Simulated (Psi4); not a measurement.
**HNC (hydrogen isocyanide): r2SCAN/aug-cc-pVTZ**

What is the vertical electron affinity of HNC (hydrogen isocyanide) at r2SCAN/aug-cc-pVTZ? 

The calculation is run with Psi4 1.11.

3 further runs of the same task are left out: 1 that didn't finish, 2 set aside as unsound or not needed. Runs told in other sessions of the task aren't counted.

**Experimental background.**

NIST CCCBDB quotes, for the gas: dipole moment 3.05 D.

The results are compared with them further down.

## 1. The structure to begin with

HNC: 3 atoms, total charge 0, spin state singlet. SMILES: `[C-]#[NH+]`. The shape is that of a PBE0-D4/def2-TZVP optimisation.

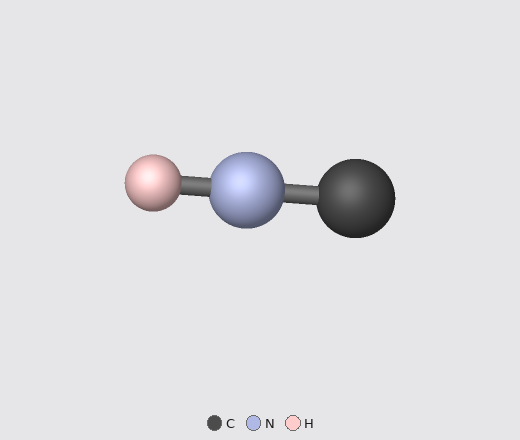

The structure, seen from a chosen angle (carbon dark grey, nitrogen light blue, hydrogen pink).

## 2. The energy at r2SCAN/aug-cc-pVTZ

input.inp reads:

```
memory 2.2 GB

molecule {
  C     -0.623470     0.883520    -0.241540
  N      0.031410    -0.044070     0.012200
  H      0.592060    -0.839450     0.229340
  units angstrom
  symmetry c1
}

set globals {
  puream               true
  e_convergence        1e-09
  d_convergence        1e-08
  scf_type             pk
  dft_radial_points    99
  dft_spherical_points 590
}

e, wfn = energy("r2scan/aug-cc-pVTZ", return_wfn=True)
oeprop(wfn, "QUADRUPOLE", "MULLIKEN_CHARGES", "MAYER_INDICES")
```

Run with:

```
$ psi4 -n 1 input.inp input.out
```

input.out:

```text
[...]
  Running in c1 symmetry.
[...]
  Nuclear repulsion =   24.287414571477516
[...]
  Multiplicity = 1
[...]
  Nalpha       = 7
  Nbeta        = 7
[...]
    Number of basis functions: 115
[...]
   @RKS iter   1:   -93.19784811308033   -3.47990e-01   5.83250e-03 ADIIS/DIIS
[...]
   @RKS iter  10:   -93.37983155755890   -7.24754e-13   4.44589e-09 DIIS
[...]
    Orbital Energies [Eh]
    ---------------------
    Doubly Occupied:
       1A    -14.209619     2A    -10.091864     3A     -0.922734
       4A     -0.640235     5A     -0.359575     6A     -0.359575
       7A     -0.293693
[...]
  @RKS Final Energy:   -93.37983155755890
   => Energetics <=
    Nuclear Repulsion Energy =             24.2874145714775160
    One-Electron Energy =                -173.3956189223947035
    Two-Electron Energy =                  68.2751995195087176
    DFT Exchange-Correlation Energy =     -12.5468267261504209
    Empirical Dispersion Energy =           0.0000000000000000
    VV10 Nonlocal Energy =                  0.0000000000000000
    Total Energy =                        -93.3798315575589015
[...]
 Multipole Moments:
 ------------------------------------------------------------------------------------
     Multipole            Electronic (a.u.)      Nuclear  (a.u.)        Total (a.u.)
 ------------------------------------------------------------------------------------
 L = 1.  Multiply by 2.5417464519 to convert [e a0] to [Debye]
 Dipole X            :         -0.0902209            0.8312849            0.7410641
 Dipole Y            :          0.1199982           -1.1052905           -0.9852923
 Dipole Z            :          0.0000000            0.0000000            0.0000000
 Magnitude           :                                                    1.2328734
 L = 2.  Multiply by 1.3450342976 to convert [e a0^2] to [Debye ang]
 Quadrupole XX       :        -16.9492683            8.5188748           -8.4303934
 Quadrupole XY       :         10.6280039          -11.3187695           -0.6907656
[...]
  Mulliken Charges: (a.u.)
   Center  Symbol    Alpha    Beta     Spin     Total
       1     C     3.14102  3.14102  0.00000 -0.28204
       2     N     3.48571  3.48571  0.00000  0.02858
       3     H     0.37327  0.37327  0.00000  0.25347
   Total alpha =  7.00000, Total beta =  7.00000, Total charge =  0.00000
  Mayer Bond Indices:
[...]
```

Run time: 15 s. Hardware: 1 thread of Intel Xeon 6975P-C (Granite Rapids), shared host; peak memory 0.8 GiB.

## 3. The doublet anion: energy and forces at U-r2SCAN/aug-cc-pVTZ

chn.inp reads:

```
memory 2200 mb

molecule {
  -1 2
  C     -0.623470     0.883520    -0.241540
  N      0.031410    -0.044070     0.012200
  H      0.592060    -0.839450     0.229340
  units angstrom
  symmetry c1
}

set reference uks
set puream true
set e_convergence 1e-09
set d_convergence 1e-08
set scf_type pk
set dft_radial_points 99
set dft_spherical_points 590
set maxiter 100

e, wfn = gradient('r2scan/aug-cc-pVTZ', return_wfn=True)
oeprop(wfn, 'QUADRUPOLE', 'DIPOLE', 'LOWDIN_CHARGES', title='R2SCAN')
```

Run with:

```
$ psi4 -i chn.inp -o chn.out -n 1
```

chn.out, cut to the lines that bear on the results:

```text
[...]
  Running in c1 symmetry.
[...]
  Nuclear repulsion =   24.287414571477516
[...]
  Multiplicity = 2
[...]
  Nalpha       = 8
  Nbeta        = 7
[...]
    Number of basis functions: 115
[...]
   @UKS iter   1:   -92.84081105130947    9.04664e-03   8.10159e-03 ADIIS/DIIS
[...]
   @UKS iter  14:   -93.36505660502112   -5.56355e-11   8.51193e-09 DIIS
[...]
   @S^2 Observed:                7.500769712E-01
[...]
  @UKS Final Energy:   -93.36505660502112
   => Energetics <=
    Nuclear Repulsion Energy =             24.2874145714775160
    One-Electron Energy =                -175.2914520317878839
    Two-Electron Energy =                  70.2652822930644163
    DFT Exchange-Correlation Energy =     -12.6263014377751759
    Empirical Dispersion Energy =           0.0000000000000000
    VV10 Nonlocal Energy =                  0.0000000000000000
    Total Energy =                        -93.3650566050211239
  UHF NO Occupations:
  HONO-2 :    6  A 1.9999936
  HONO-1 :    7  A 1.9999792
[...]
  -Total Gradient:
     Atom            X                  Y                   Z
    ------   -----------------  -----------------  -----------------
       1        0.000566448941    -0.000770511081    -0.000000000000
       2        0.007726898002    -0.010242102894     0.000000000000
       3       -0.008481521890     0.011262596513     0.000000000000
[...]
 Multipole Moments:
 ------------------------------------------------------------------------------------
     Multipole            Electronic (a.u.)      Nuclear  (a.u.)        Total (a.u.)
 ------------------------------------------------------------------------------------
 L = 1.  Multiply by 2.5417464519 to convert [e a0] to [Debye]
 Dipole X            :         -3.0636955            0.8312849           -2.2324105
 Dipole Y            :          4.0751479           -1.1052905            2.9698574
 Dipole Z            :         -0.0000000            0.0000000           -0.0000000
 Magnitude           :                                                    3.7153344
 L = 2.  Multiply by 1.3450342976 to convert [e a0^2] to [Debye ang]
 Quadrupole XX       :        -41.3394632            8.5188748          -32.8205884
 Quadrupole XY       :         21.7861631          -11.3187695           10.4673937
[...]
```

Wall time 37 s (1 thread of Intel Xeon 6975P-C (Granite Rapids), shared host); peak memory 0.79 GiB.

## 4. Outcome

Level: r2SCAN/aug-cc-pVTZ.

```
                                         quantity         value
                        singlet HNC: total energy  -93.37983 Eh
                       singlet HNC: dipole moment        3.13 D
                         singlet HNC: HOMO energy      -7.99 eV
                         singlet HNC: LUMO energy      -0.54 eV
                       singlet HNC: HOMO–LUMO gap       7.45 eV
                      doublet anion: total energy  -93.36506 Eh
doublet anion: HOMO energy (highest over α and β)       1.75 eV
 doublet anion: LUMO energy (lowest over α and β)       2.08 eV
                              doublet anion: ⟨S²⟩         0.750
          doublet anion: largest force on an atom    0.725 eV/Å
vertical electron affinity (to the doublet anion)     -0.402 eV
```

**Reading.** The anion lies 0.40 eV (9.3 kcal/mol) above the neutral: the electron isn't bound at this level, and such a value depends on the basis. Mulliken charges (singlet HNC) run from -0.28 on C1 to +0.25 on H3; in a basis this large or diffuse they mean little. At r2SCAN/aug-cc-pVTZ: The measured dipole moment is 3.05 D (NIST CCCBDB); the computed value is 0.08 D (2.7 %) too high. The HOMO (doublet anion) lies at positive energy, 1.75 eV, from the functional's self-interaction, a short basis or an electron that isn't bound; only total energies against the neutral tell.
